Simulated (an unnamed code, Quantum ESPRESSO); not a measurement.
# GaN (Fm-3m): what a setting does to the phonons, part 3 of 4

Aim: how the phonons of GaN (Fm-3m) move with one setting.

Quantum ESPRESSO 7.5; DFT LDA, scalar-relativistic, plane waves, GBRV ultrasoft pseudopotentials.

So far. Step 14 (Linear response at Γ, degauss 0.02 Ry): The highest optical mode lies at 261.5 cm⁻¹, +0.2 from the run before. The relaxed cell has a = 4.184 Å (conventional setting).

### Step 18. Zone-centre response, degauss 0.08 Ry

It starts from a fresh copy of the ground state of step 17.

File ph.in:

```
phonons
 &inputph
    prefix='x',
    outdir='./tmp',
    fildyn='s.dyn',
    tr2_ph=1.0d-18,
    alpha_mix(1)=0.4,
    nmix_ph=8,
 /
0.000000000 0.000000000 0.000000000
```

Command:

```console
$ OMP_NUM_THREADS=1 mpirun -n 4 ph.x -nk 4 -in ph.in > ph.out
```

Log:

```text
[banners, grids, parts of the stress and lines that vanish by symmetry left out]
[banner, memory and clock lines left out]
Program PHONON v.7.5

[...]
Exchange-correlation= PZ
                           (   1   1   0   0   0   0   0)
[...]
kinetic-energy cut-off    =      45.0000  Ry
     charge density cut-off    =     270.0000  Ry
     convergence threshold     =      1.0E-18
[...]
Exchange-correlation= PZ
                           (   1   1   0   0   0   0   0)
[...]
q = (   0.0000000   0.0000000   0.0000000 )
     49 Sym.Ops. (with q -> -q+G )
     G cutoff =  213.7234  (   9305 G-vectors)     FFT grid: ( 30, 30, 30)
     G cutoff =  142.4822  (   5029 G-vectors)  smooth grid: ( 24, 24, 24)
     number of k points=    72  Gaussian smearing, width (Ry)=  0.0800
[...]
Mode symmetry, O_h (m-3m)  point group:
[...]
Representation #   1 modes #   1   2   3
[...]
End of self-consistent calculation
     Convergence has been achieved
     Representation #   2 modes #   4   5   6
[...]
End of self-consistent calculation
     Convergence has been achieved
[...]
q = (    0.000000000   0.000000000   0.000000000 )
[...]
freq (    1) =      -0.304455 [THz] =     -10.155521 [cm-1]
     freq (    2) =      -0.304455 [THz] =     -10.155521 [cm-1]
     freq (    3) =      -0.304455 [THz] =     -10.155521 [cm-1]
     freq (    4) =       7.958654 [THz] =     265.472118 [cm-1]
     freq (    5) =       7.958654 [THz] =     265.472118 [cm-1]
     freq (    6) =       7.958654 [THz] =     265.472118 [cm-1]
[...]
Mode symmetry, O_h (m-3m)  point group:
     freq (   1-   3) =        -10.2  [cm-1]   --> T_1u G_15  G_4- I
     freq (   4-   6) =        265.5  [cm-1]   --> T_1u G_15  G_4- I
```

### Step 19. The series together: degauss

No sum rule. Series, by row:

```tsv
degauss (Ry)	mode 1 (cm⁻¹)	mode 2 (cm⁻¹)	mode 3 (cm⁻¹)	mode 4 (cm⁻¹)	mode 5 (cm⁻¹)	mode 6 (cm⁻¹)	pressure (GPa)
0.003	-10.1	-10.1	-10.1	261.4	261.4	261.4	-0.2
0.006	-10.11	-10.11	-10.11	261.4	261.4	261.4	-0.2
0.01	-10.12	-10.12	-10.12	261.4	261.4	261.4	-0.2
0.02	-10.36	-10.36	-10.36	261.5	261.5	261.5	-0.16
0.04	-10.29	-10.29	-10.29	262.4	262.4	262.4	0.08
0.08	-10.16	-10.16	-10.16	265.5	265.5	265.5	1.31
```

Shifts of the modes along the series. Table of frequency less that of the narrowest smearing, optical mode 1 by degauss:

```tsv
degauss (Ry)	frequency less that of the narrowest smearing, optical mode 1 (cm⁻¹)
0.0030	0
0.0060	0
0.0100	0
0.0200	0.16
0.0400	1
0.0800	4.12
```

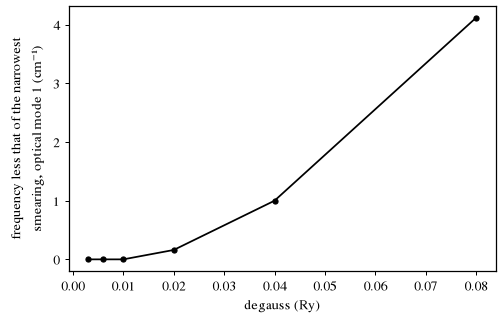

Frequency less that of the narrowest smearing, optical mode 1, plotted against degauss.

The optical modes lie up to 4.1 cm⁻¹ from the reference run of the series, and 0.00 cm⁻¹ in the run next to it. These are the frequencies of ph.x before the sum rule.

### Step 20. Ground state, cutoff 16 Ry

File scf.in:

```
 &control
    calculation='scf',
    prefix='x',
    outdir='./tmp',
    pseudo_dir='./pseudo',
    tprnfor=.true.,
    tstress=.true.,
 /
 &system
    ibrav=0,
    nat=2,
    ntyp=2,
    ecutwfc=16.0,
    ecutrho=96.0,
    occupations='smearing',
    smearing='gaussian',
    degauss=0.002,
 /
 &electrons
    conv_thr=1.0d-12,
    mixing_beta=0.7,
    electron_maxstep=100,
 /
ATOMIC_SPECIES
 Ga     69.7230  Ga.upf
 N      14.0070  N.upf
CELL_PARAMETERS angstrom
    -2.091751626    0.000000000    2.091751626
     0.000000000    2.091751626    2.091751626
    -2.091751626    2.091751626    0.000000000
ATOMIC_POSITIONS crystal
 Ga     0.000000000   0.000000000   0.000000000
 N      0.500000000   0.500000000   0.500000000
K_POINTS automatic
 12 12 12 0 0 0
```

Command:

```console
$ OMP_NUM_THREADS=1 mpirun -n 4 pw.x -nk 4 -in scf.in > scf.out
```

Log:

```text
[banners, grids, parts of the stress and lines that vanish by symmetry left out]
[banner, memory and clock lines left out]
Program PWSCF v.7.5

[...]
kinetic-energy cutoff     =      16.0000  Ry
     charge density cutoff     =      96.0000  Ry
     scf convergence threshold =      1.0E-12
[...]
Exchange-correlation= SLA  PZ   NOGX NOGC
                           (   1   1   0   0   0   0   0)
[...]
48 Sym. Ops., with inversion, found
[...]
number of k points=    72  Gaussian smearing, width (Ry)=  0.0020
[...]
End of self-consistent calculation
[...]
the Fermi energy is    14.9433 ev
!    total energy              =    -431.70025215 Ry
[...]
convergence has been achieved in  12 iterations
[...]
atom    1 type  1   force =    -0.00000000    0.00000000   -0.00000000
     atom    2 type  2   force =    -0.00000000    0.00000000   -0.00000000
     Total force =     0.000000     Total SCF correction =     0.000000
[...]
total   stress  (Ry/bohr**3)                   (kbar)     P=   -16582.50
[...]
XML data file, charge density, pseudopotentials, collected wavefunctions
```

### Step 21. Zone-centre response, cutoff 16 Ry

Energy, stress and frequencies converge at unlike rates, so the cutoff is scanned on the frequencies themselves.

It starts from a fresh copy of the ground state of step 20.

ph.in is that of step 18.

Command:

```console
$ OMP_NUM_THREADS=1 mpirun -n 4 ph.x -nk 4 -in ph.in > ph.out
```

Log:

```text
[banners, grids, parts of the stress and lines that vanish by symmetry left out]
[banner, memory and clock lines left out]
Program PHONON v.7.5

[...]
Exchange-correlation= PZ
                           (   1   1   0   0   0   0   0)
[...]
kinetic-energy cut-off    =      16.0000  Ry
     charge density cut-off    =      96.0000  Ry
     convergence threshold     =      1.0E-18
[...]
Exchange-correlation= PZ
                           (   1   1   0   0   0   0   0)
[...]
q = (   0.0000000   0.0000000   0.0000000 )
     49 Sym.Ops. (with q -> -q+G )
     G cutoff =   75.9905  (   1917 G-vectors)     FFT grid: ( 18, 18, 18)
     G cutoff =   50.6604  (   1067 G-vectors)  smooth grid: ( 15, 15, 15)
     number of k points=    72  Gaussian smearing, width (Ry)=  0.0020
[...]
Mode symmetry, O_h (m-3m)  point group:
[...]
Representation #   1 modes #   1   2   3
[...]
End of self-consistent calculation
     Convergence has been achieved
     Representation #   2 modes #   4   5   6
[...]
End of self-consistent calculation
     Convergence has been achieved
[...]
q = (    0.000000000   0.000000000   0.000000000 )
[...]
freq (    1) =      -0.102497 [THz] =      -3.418927 [cm-1]
     freq (    2) =      -0.102497 [THz] =      -3.418927 [cm-1]
     freq (    3) =      -0.102497 [THz] =      -3.418927 [cm-1]
     freq (    4) =      13.535632 [THz] =     451.500098 [cm-1]
     freq (    5) =      13.535632 [THz] =     451.500098 [cm-1]
     freq (    6) =      13.535632 [THz] =     451.500098 [cm-1]
[...]
Mode symmetry, O_h (m-3m)  point group:
     freq (   1-   3) =         -3.4  [cm-1]   --> T_1u G_15  G_4- I
     freq (   4-   6) =        451.5  [cm-1]   --> T_1u G_15  G_4- I
```

### Step 22. Self-consistent run for the response, cutoff 22 Ry

scf.in, as its differences from that of step 20:

```diff
@@ -12,4 +12,4 @@
     ntyp=2,
-    ecutwfc=16.0,
-    ecutrho=96.0,
+    ecutwfc=22.0,
+    ecutrho=132.0,
     occupations='smearing',
```

Command:

```console
$ OMP_NUM_THREADS=1 mpirun -n 4 pw.x -nk 4 -in scf.in > scf.out
```

Log:

```text
[banners, grids, parts of the stress and lines that vanish by symmetry left out]
[banner, memory and clock lines left out]
Program PWSCF v.7.5

[...]
kinetic-energy cutoff     =      22.0000  Ry
     charge density cutoff     =     132.0000  Ry
     scf convergence threshold =      1.0E-12
[...]
Exchange-correlation= SLA  PZ   NOGX NOGC
                           (   1   1   0   0   0   0   0)
[...]
48 Sym. Ops., with inversion, found
[...]
number of k points=    72  Gaussian smearing, width (Ry)=  0.0020
[...]
End of self-consistent calculation
[...]
the Fermi energy is    15.2069 ev
!    total energy              =    -434.77644737 Ry
[...]
convergence has been achieved in  13 iterations
[...]
atom    1 type  1   force =     0.00000000   -0.00000000    0.00000000
     atom    2 type  2   force =    -0.00000000   -0.00000000    0.00000000
     Total force =     0.000000     Total SCF correction =     0.000000
[...]
total   stress  (Ry/bohr**3)                   (kbar)     P=    -2503.59
[...]
XML data file, charge density, pseudopotentials, collected wavefunctions
```

### Step 23. Zone-centre response, cutoff 22 Ry

It starts from a fresh copy of the ground state of step 22.

ph.in is that of step 21.

Command:

```console
$ OMP_NUM_THREADS=1 mpirun -n 4 ph.x -nk 4 -in ph.in > ph.out
```

Log:

```text
[banners, grids, parts of the stress and lines that vanish by symmetry left out]
[banner, memory and clock lines left out]
Program PHONON v.7.5

[...]
Exchange-correlation= PZ
                           (   1   1   0   0   0   0   0)
[...]
kinetic-energy cut-off    =      22.0000  Ry
     charge density cut-off    =     132.0000  Ry
     convergence threshold     =      1.0E-18
[...]
Exchange-correlation= PZ
                           (   1   1   0   0   0   0   0)
[...]
q = (   0.0000000   0.0000000   0.0000000 )
     49 Sym.Ops. (with q -> -q+G )
     G cutoff =  104.4870  (   3143 G-vectors)     FFT grid: ( 24, 24, 24)
     G cutoff =   69.6580  (   1759 G-vectors)  smooth grid: ( 18, 18, 18)
     number of k points=    72  Gaussian smearing, width (Ry)=  0.0020
[...]
Mode symmetry, O_h (m-3m)  point group:
[...]
Representation #   1 modes #   1   2   3
[...]
End of self-consistent calculation
     Convergence has been achieved
     Representation #   2 modes #   4   5   6
[...]
End of self-consistent calculation
     Convergence has been achieved
[...]
q = (    0.000000000   0.000000000   0.000000000 )
[...]
freq (    1) =       0.253534 [THz] =       8.456985 [cm-1]
     freq (    2) =       0.253534 [THz] =       8.456985 [cm-1]
     freq (    3) =       0.253534 [THz] =       8.456985 [cm-1]
     freq (    4) =       6.381554 [THz] =     212.865731 [cm-1]
     freq (    5) =       6.381554 [THz] =     212.865731 [cm-1]
     freq (    6) =       6.381554 [THz] =     212.865731 [cm-1]
[...]
Mode symmetry, O_h (m-3m)  point group:
     freq (   1-   3) =          8.5  [cm-1]   --> T_1u G_15  G_4- I
     freq (   4-   6) =        212.9  [cm-1]   --> T_1u G_15  G_4- I
```

### Step 24. Ground state, cutoff 29 Ry

scf.in, as its differences from that of step 22:

```diff
@@ -12,4 +12,4 @@
     ntyp=2,
-    ecutwfc=22.0,
-    ecutrho=132.0,
+    ecutwfc=29.0,
+    ecutrho=174.0,
     occupations='smearing',
```

Command:

```console
$ OMP_NUM_THREADS=1 mpirun -n 4 pw.x -nk 4 -in scf.in > scf.out
```

Log:

```text
[banners, grids, parts of the stress and lines that vanish by symmetry left out]
[banner, memory and clock lines left out]
Program PWSCF v.7.5

[...]
kinetic-energy cutoff     =      29.0000  Ry
     charge density cutoff     =     174.0000  Ry
     scf convergence threshold =      1.0E-12
[...]
Exchange-correlation= SLA  PZ   NOGX NOGC
                           (   1   1   0   0   0   0   0)
[...]
48 Sym. Ops., with inversion, found
[...]
number of k points=    72  Gaussian smearing, width (Ry)=  0.0020
[...]
End of self-consistent calculation
[...]
the Fermi energy is    15.0620 ev
!    total energy              =    -435.13160557 Ry
[...]
convergence has been achieved in  11 iterations
[...]
atom    1 type  1   force =     0.00000000    0.00000000    0.00000000
     atom    2 type  2   force =     0.00000000   -0.00000000   -0.00000000
     Total force =     0.000000     Total SCF correction =     0.000000
[...]
total   stress  (Ry/bohr**3)                   (kbar)     P=     -189.79
[...]
XML data file, charge density, pseudopotentials, collected wavefunctions
```

### Step 25. Linear response at Γ, cutoff 29 Ry

It starts from a fresh copy of the ground state of step 24.

ph.in is that of step 23.

Command:

```console
$ OMP_NUM_THREADS=1 mpirun -n 4 ph.x -nk 4 -in ph.in > ph.out
```

Log:

```text
[banners, grids, parts of the stress and lines that vanish by symmetry left out]
[banner, memory and clock lines left out]
Program PHONON v.7.5

[...]
Exchange-correlation= PZ
                           (   1   1   0   0   0   0   0)
[...]
kinetic-energy cut-off    =      29.0000  Ry
     charge density cut-off    =     174.0000  Ry
     convergence threshold     =      1.0E-18
[...]
Exchange-correlation= PZ
                           (   1   1   0   0   0   0   0)
[...]
q = (   0.0000000   0.0000000   0.0000000 )
     49 Sym.Ops. (with q -> -q+G )
     G cutoff =  137.7328  (   4813 G-vectors)     FFT grid: ( 24, 24, 24)
     G cutoff =   91.8219  (   2637 G-vectors)  smooth grid: ( 20, 20, 20)
     number of k points=    72  Gaussian smearing, width (Ry)=  0.0020
[...]
Mode symmetry, O_h (m-3m)  point group:
[...]
Representation #   1 modes #   1   2   3
[...]
End of self-consistent calculation
     Convergence has been achieved
     Representation #   2 modes #   4   5   6
[...]
End of self-consistent calculation
     Convergence has been achieved
[...]
q = (    0.000000000   0.000000000   0.000000000 )
[...]
freq (    1) =      -0.098432 [THz] =      -3.283350 [cm-1]
     freq (    2) =      -0.098432 [THz] =      -3.283350 [cm-1]
     freq (    3) =      -0.098432 [THz] =      -3.283350 [cm-1]
     freq (    4) =       7.872157 [THz] =     262.586889 [cm-1]
     freq (    5) =       7.872157 [THz] =     262.586889 [cm-1]
     freq (    6) =       7.872157 [THz] =     262.586889 [cm-1]
[...]
Mode symmetry, O_h (m-3m)  point group:
     freq (   1-   3) =         -3.3  [cm-1]   --> T_1u G_15  G_4- I
     freq (   4-   6) =        262.6  [cm-1]   --> T_1u G_15  G_4- I
```

### Step 26. Self-consistent run for the response, cutoff 36 Ry

scf.in, as its differences from that of step 24:

```diff
@@ -12,4 +12,4 @@
     ntyp=2,
-    ecutwfc=29.0,
-    ecutrho=174.0,
+    ecutwfc=36.0,
+    ecutrho=216.0,
     occupations='smearing',
```

Command:

```console
$ OMP_NUM_THREADS=1 mpirun -n 4 pw.x -nk 4 -in scf.in > scf.out
```

Log:

```text
[banners, grids, parts of the stress and lines that vanish by symmetry left out]
[banner, memory and clock lines left out]
Program PWSCF v.7.5

[...]
kinetic-energy cutoff     =      36.0000  Ry
     charge density cutoff     =     216.0000  Ry
     scf convergence threshold =      1.0E-12
[...]
Exchange-correlation= SLA  PZ   NOGX NOGC
                           (   1   1   0   0   0   0   0)
[...]
48 Sym. Ops., with inversion, found
[...]
number of k points=    72  Gaussian smearing, width (Ry)=  0.0020
[...]
End of self-consistent calculation
[...]
the Fermi energy is    15.0698 ev
!    total energy              =    -435.14836533 Ry
[...]
convergence has been achieved in  12 iterations
[...]
atom    1 type  1   force =    -0.00000000   -0.00000000   -0.00000000
     atom    2 type  2   force =    -0.00000000   -0.00000000    0.00000000
     Total force =     0.000000     Total SCF correction =     0.000000
[...]
total   stress  (Ry/bohr**3)                   (kbar)     P=       -0.15
[...]
XML data file, charge density, pseudopotentials, collected wavefunctions
```

### Step 27. Zone-centre response, cutoff 36 Ry

It starts from a fresh copy of the ground state of step 26.

ph.in is that of step 25.

Command:

```console
$ OMP_NUM_THREADS=1 mpirun -n 4 ph.x -nk 4 -in ph.in > ph.out
```

Log:

```text
[banners, grids, parts of the stress and lines that vanish by symmetry left out]
[banner, memory and clock lines left out]
Program PHONON v.7.5

[...]
Exchange-correlation= PZ
                           (   1   1   0   0   0   0   0)
[...]
kinetic-energy cut-off    =      36.0000  Ry
     charge density cut-off    =     216.0000  Ry
     convergence threshold     =      1.0E-18
[...]
Exchange-correlation= PZ
                           (   1   1   0   0   0   0   0)
[...]
q = (   0.0000000   0.0000000   0.0000000 )
     49 Sym.Ops. (with q -> -q+G )
     G cutoff =  170.9787  (   6615 G-vectors)     FFT grid: ( 27, 27, 27)
     G cutoff =  113.9858  (   3647 G-vectors)  smooth grid: ( 24, 24, 24)
     number of k points=    72  Gaussian smearing, width (Ry)=  0.0020
[...]
Mode symmetry, O_h (m-3m)  point group:
[...]
Representation #   1 modes #   1   2   3
[...]
End of self-consistent calculation
     Convergence has been achieved
     Representation #   2 modes #   4   5   6
[...]
End of self-consistent calculation
     Convergence has been achieved
[...]
q = (    0.000000000   0.000000000   0.000000000 )
[...]
freq (    1) =      -0.341208 [THz] =     -11.381490 [cm-1]
     freq (    2) =      -0.341208 [THz] =     -11.381490 [cm-1]
     freq (    3) =      -0.341208 [THz] =     -11.381490 [cm-1]
     freq (    4) =       7.811767 [THz] =     260.572515 [cm-1]
     freq (    5) =       7.811767 [THz] =     260.572515 [cm-1]
     freq (    6) =       7.811767 [THz] =     260.572515 [cm-1]
[...]
Mode symmetry, O_h (m-3m)  point group:
     freq (   1-   3) =        -11.4  [cm-1]   --> T_1u G_15  G_4- I
     freq (   4-   6) =        260.6  [cm-1]   --> T_1u G_15  G_4- I
```

The highest optical mode lies at 260.6 cm⁻¹, -2.0 from the run before.

### Step 28. Zone-centre response, cutoff 45 Ry

It starts from a fresh copy of the ground state of step 4.

ph.in is that of step 27.

Log:

```text
[banners, grids, parts of the stress and lines that vanish by symmetry left out]
[banner, memory and clock lines left out]
Program PHONON v.7.5

[...]
Exchange-correlation= PZ
                           (   1   1   0   0   0   0   0)
[...]
kinetic-energy cut-off    =      45.0000  Ry
     charge density cut-off    =     270.0000  Ry
     convergence threshold     =      1.0E-18
[...]
Exchange-correlation= PZ
                           (   1   1   0   0   0   0   0)
[...]
q = (   0.0000000   0.0000000   0.0000000 )
     49 Sym.Ops. (with q -> -q+G )
     G cutoff =  213.7234  (   9305 G-vectors)     FFT grid: ( 30, 30, 30)
     G cutoff =  142.4822  (   5029 G-vectors)  smooth grid: ( 24, 24, 24)
     number of k points=    72  Gaussian smearing, width (Ry)=  0.0020
[...]
Mode symmetry, O_h (m-3m)  point group:
[...]
Representation #   1 modes #   1   2   3
[...]
End of self-consistent calculation
     Convergence has been achieved
     Representation #   2 modes #   4   5   6
[...]
End of self-consistent calculation
     Convergence has been achieved
[...]
q = (    0.000000000   0.000000000   0.000000000 )
[...]
freq (    1) =      -0.301970 [THz] =     -10.072636 [cm-1]
     freq (    2) =      -0.301970 [THz] =     -10.072636 [cm-1]
     freq (    3) =      -0.301970 [THz] =     -10.072636 [cm-1]
     freq (    4) =       7.835119 [THz] =     261.351440 [cm-1]
     freq (    5) =       7.835119 [THz] =     261.351440 [cm-1]
     freq (    6) =       7.835119 [THz] =     261.351440 [cm-1]
[...]
Mode symmetry, O_h (m-3m)  point group:
     freq (   1-   3) =        -10.1  [cm-1]   --> T_1u G_15  G_4- I
     freq (   4-   6) =        261.4  [cm-1]   --> T_1u G_15  G_4- I
```

The highest optical mode lies at 261.4 cm⁻¹, +0.8 from the run before.

### Step 29. Ground state, cutoff 56 Ry

scf.in, as its differences from that of step 26:

```diff
@@ -12,4 +12,4 @@
     ntyp=2,
-    ecutwfc=36.0,
-    ecutrho=216.0,
+    ecutwfc=56.0,
+    ecutrho=336.0,
     occupations='smearing',
```

Command:

```console
$ OMP_NUM_THREADS=1 mpirun -n 4 pw.x -nk 4 -in scf.in > scf.out
```

Log:

```text
[banners, grids, parts of the stress and lines that vanish by symmetry left out]
[banner, memory and clock lines left out]
Program PWSCF v.7.5

[...]
kinetic-energy cutoff     =      56.0000  Ry
     charge density cutoff     =     336.0000  Ry
     scf convergence threshold =      1.0E-12
[...]
Exchange-correlation= SLA  PZ   NOGX NOGC
                           (   1   1   0   0   0   0   0)
[...]
48 Sym. Ops., with inversion, found
[...]
number of k points=    72  Gaussian smearing, width (Ry)=  0.0020
[...]
End of self-consistent calculation
[...]
the Fermi energy is    15.0629 ev
!    total energy              =    -435.15304683 Ry
[...]
convergence has been achieved in  12 iterations
[...]
atom    1 type  1   force =     0.00000000   -0.00000000   -0.00000000
     atom    2 type  2   force =     0.00000000    0.00000000    0.00000000
     Total force =     0.000000     Total SCF correction =     0.000000
[...]
total   stress  (Ry/bohr**3)                   (kbar)     P=        6.32
[...]
XML data file, charge density, pseudopotentials, collected wavefunctions
```

(Part 3 of 4 ends here.)

[Host names and launcher messages were left out of these logs when they were recorded.]

[Logs are printed without paths, hosts, clocks, repeated set-up lines and the standing remarks that a program may print on its own settings, such as how far it seeks lower states.]

[Hosts, paths, dates, database ids (printed as entryN), source tags and the programs' standing remarks are cut or masked in the printed files.]
